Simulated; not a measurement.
## Geometry relaxation of Gd2Mo2C3 (part 1 of 3)

The run: geometry relaxation of Gd2Mo2C3 (C2/m, 7 atoms in the cell). Method and program: DFT r2SCAN, scalar-relativistic, plane waves, PAW, spin-polarised.

The structure derives from an entry of the Crystallography Open Database. Figures and captions count atoms from 1; the log counts them from 0 in places.

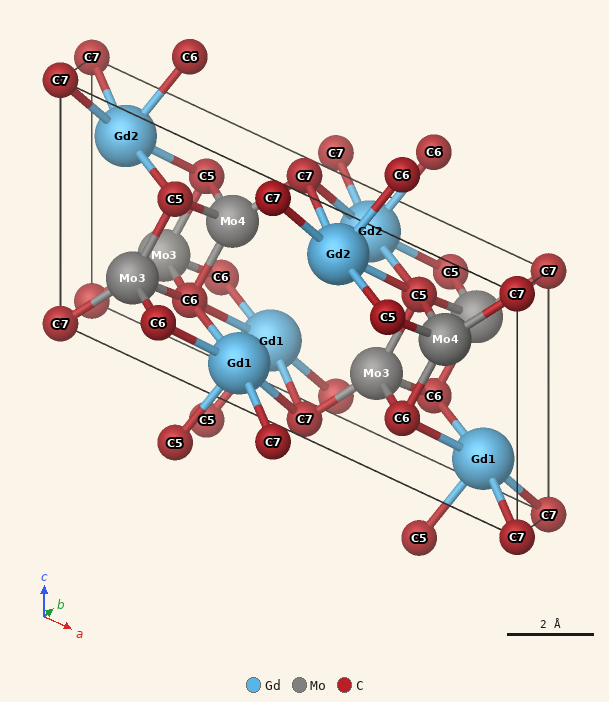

Fig. 1: The input geometry (ball-and-stick view of the cell 2 times as large as that of the calculation, set on its symmetry axes, seen slightly off an axis; bonded neighbours outside the cell are drawn too; atoms are numbered from 1 in the order of the input). An atom can appear more than once, as a periodic image. Near neighbours in the periodic cell (some may lie outside the picture): Gd has 5 C at 2.47 to 2.58 Å; Mo has 4 C at 2.07 to 2.17 Å; C has 3 Gd at 2.47 to 2.58 Å and 3 Mo at 2.10 to 2.17 Å; C has 4 Gd at 2.58 Å and 2 Mo at 2.07 Å.

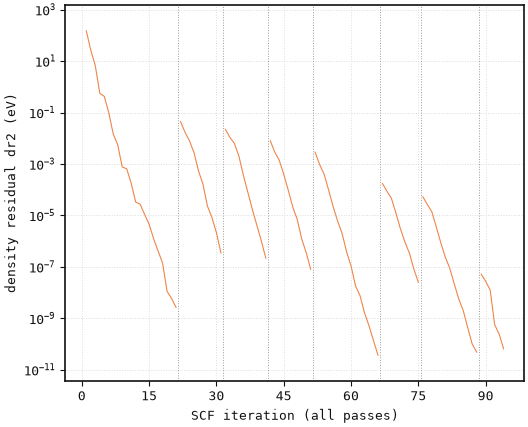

Fig. 2: Convergence of the self-consistent field: density residual dr2 against the SCF iteration. The dotted lines part the SCF passes of the relaxation: geometry steps, rejected trials and re-solves on a re-selected basis. The 8 passes take 6 to 21 iterations each, 94 in all.

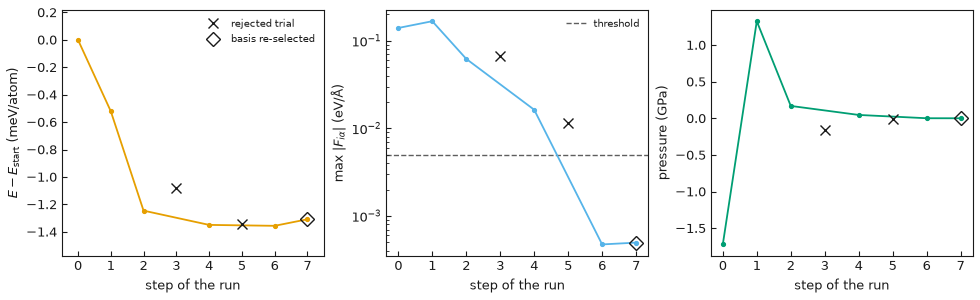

Fig. 3: Progress of the relaxation, step by step (the first geometry is step 0 here and step 1 in the log).

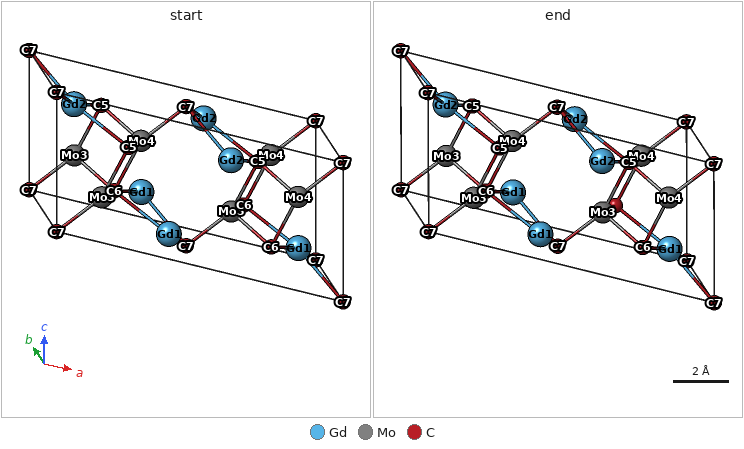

Fig. 4: Before (left) and after (right) the relaxation, at one scale (ball-and-stick view of the cell 2 times as large as that of the calculation, set on its symmetry axes, seen at an oblique angle). The largest moves relative to the cell, 0.014 Å, are those of Mo3 and Mo4. Largest moves by element: Mo 0.014 Å, C 0.012 Å, Gd 0.002 Å. The drawn cell changes as follows: a 11.909 → 11.891 Å (−0.2 %), b 3.369 → 3.364 Å (−0.2 %), c 5.775 → 5.769 Å (−0.1 %), β 113.1° → 113.5°; the volume changes by −0.7 %. Among the contacts that change: Mo3–C7 2.072 → 2.058 Å, Mo3–C5 2.166 → 2.155 Å, Gd1–C6 2.579 → 2.571 Å, Mo3–C6 2.100 → 2.095 Å. The space group stays C2/m (No. 12). After 6 geometry steps the energy has fallen by 1.4 meV per atom. Largest force component: 0.14 eV/Å at the start, 0.0005 eV/Å at the end. The pressure goes from −1.72 to 0.00 GPa. The line search rejected the trial steps at points 3, 5 (counted from 0) and went back. A last SCF at the same geometry on a re-selected plane-wave basis shifts the energy by +0.0 meV per atom. (Atoms are counted from 1 in the order of the input.)

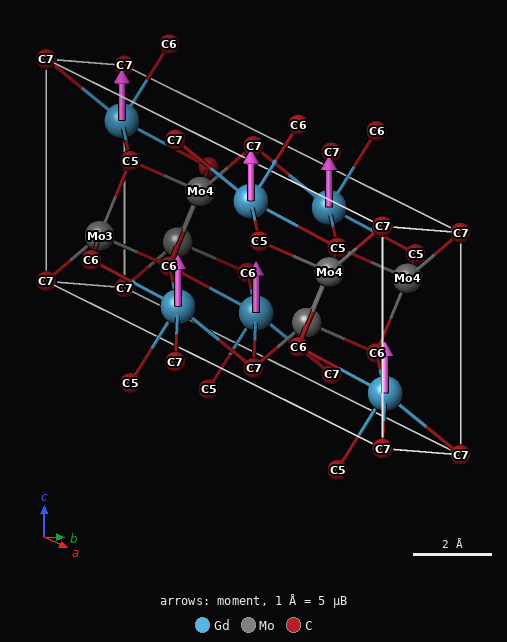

Fig. 5: Magnetic moments of the sites as pink arrows (ball-and-stick view of the cell 2 times as large as that of the calculation, set on its symmetry axes, seen at an oblique angle; bonded neighbours outside the cell are drawn too; atoms are numbered from 1 in the order of the input); small moments hardly show. The run is collinear, so the axis drawn is arbitrary. Site moments: Gd1, Gd2 (6.94 μB); Mo3, Mo4 (−0.08 μB); C7 (−0.05 μB). They are counted near the atoms and needn't add up to the moment of the cell.

The input and output of the run follow.

**The input**
```yaml
crystal:
  lattice:
    - [5.95471774, -1.68432728, 0.0]
    - [5.95471774, 1.68432728, 0.0]
    - [-2.26656523, 0.0, 5.31131726]
  atoms:
    - { symbol: Gd, position: [0.39147, 0.39147, 0.18063], spin: 7.64 }
    - { symbol: Gd, position: [0.60853, 0.60853, 0.81937], spin: 7.64 }
    - { symbol: Mo, position: [0.15766, 0.15766, 0.3259] }
    - { symbol: Mo, position: [0.84234, 0.84234, 0.6741] }
    - { symbol: C, position: [0.2512, 0.2512, 0.732] }
    - { symbol: C, position: [0.7488, 0.7488, 0.268] }
    - { symbol: C, position: [0.0, 0.0, 0.0] }
basis:
  ecutwfc: 500
kpoints:
  mp_grid: { grid: [10, 10, 6] }
hamiltonian:
  xc: r2scan
scf:
  occupations: { method: gaussian, width: 0.05 }
  lower_state_search: "off"
output:
  forces: true
  stress: true
  eigenvalues: true
  populations: true
  hubbard: { sites: [{ species: Gd, l: f }] }
magnetization:
  spin_polarized: true
relax:
  adjacent_minimum: "off"
  f_tol: 0.005
  max_steps: 80
  cell: { stress_tol: 0.05 }
```

Launched with:
```bash
dft run input.yaml --threads 8 --pin off --max-ram 14336MiB --backend cpu --events-out ev --progress --plain --runs-dir out
```

**Output**
```
Gd: projections on atomic orbitals take those of the free atom [Kr 4d10] 4f7 5s2 5p6 5d1 6s2, of charge +0.00 (hamiltonian.pseudopotentials.projection_atoms); the dataset's partial waves leave at most 2.5e-4 of an orbital's norm unspanned inside its sphere
Engine: dft, aarch64-unknown-linux-gnu
Pseudopotentials: kind: paw
Pseudopotential: Gd, paw, valence charge 18, recommended cutoff 500 eV (meta_gga), Gd.paw
Pseudopotential: Mo, paw, valence charge 14, recommended cutoff 500 eV (meta_gga), Mo.paw
Pseudopotential: C, paw, valence charge 4, recommended cutoff 500 eV (meta_gga), C.paw
Functional definition: r2SCAN
  parameter k0 = 0.174
  parameter k1 = 0.065
  parameter a1 = 4.9479
  exchange = r2scan_x(k0 = k0, k1 = k1, a1 = a1)
  correlation = r2scan_c
Crystal: 7 atoms, lattice volume = 106.542 Å³
Basis set: ecut = 500 eV, 2685 PW (Γ), exchange–correlation on 192×192×180 points (64 copies of the dense FFT grid, shifted against one another)
Bands: 55, of which v1, the nominal top of the filled ones, is band 38 counted from 1 (37 counted from 0)
Symmetry: 4 space group operations
Space group: C2/m (ITA 12), of the structure as read, at distance tolerance 4.7e-5 Å
Magnetic group: BNS 12.58 (UNI 65), of the structure as read, at distance tolerance 4.7e-5 Å
k-points: 172 of 600
Non-local potential: Gd, projectors of the file, l = 0: 3, l = 1: 2, l = 2: 2, l = 3: 3
Non-local potential: Mo, projectors of the file, l = 0: 3, l = 1: 2, l = 2: 2, l = 3: 1
Non-local potential: C, projectors of the file, l = 0: 2, l = 1: 2, l = 2: 1
PAW form: soft (Blöchl's): semilocal exchange-correlation on the pseudo side does not see the compensation charge
PAW frozen core: Gd, regenerated for the run's functional (the file was generated under x = pbe(κ = 0.804, μ = 0.2195149727645171), c = pbe(β = 0.06672455060314922))
PAW frozen core: Mo, regenerated for the run's functional (the file was generated under x = pbe(κ = 0.804, μ = 0.2195149727645171), c = pbe(β = 0.06672455060314922))
PAW frozen core: C, regenerated for the run's functional (the file was generated under x = pbe(κ = 0.804, μ = 0.2195149727645171), c = pbe(β = 0.06672455060314922))
PAW one-centre angular grid: Gd, 2702 points (default); XC on 224 Gauss nodes
PAW one-centre angular grid: Mo, 590 points (default); XC on 160 Gauss nodes
PAW one-centre angular grid: C, 302 points (default); XC on 239 of its mesh's 2573 points in the sphere
Initial density: superposition of atomic densities (chi_scale 0.1, normalization cell, long waves kept (reshape's long-wave potential 0.04 eV rms))
Starting moments: Σ|m| = 15.28 μB on 2 of 7 sites
Initial wavefunctions: pseudopotential atomic-orbital guess
Functional: x = r2scan, c = r2scan; τ floored in thin density (d = 2e-4 eV/Å³)
```

Cost: the r2SCAN cell relaxation behind this (7 atoms in its input) took 4.3 min (wall time) on 8 threads of Arm Neoverse V2, with a peak memory of 2.3 GiB. The host was shared, so the time is rough. The program was a development build.
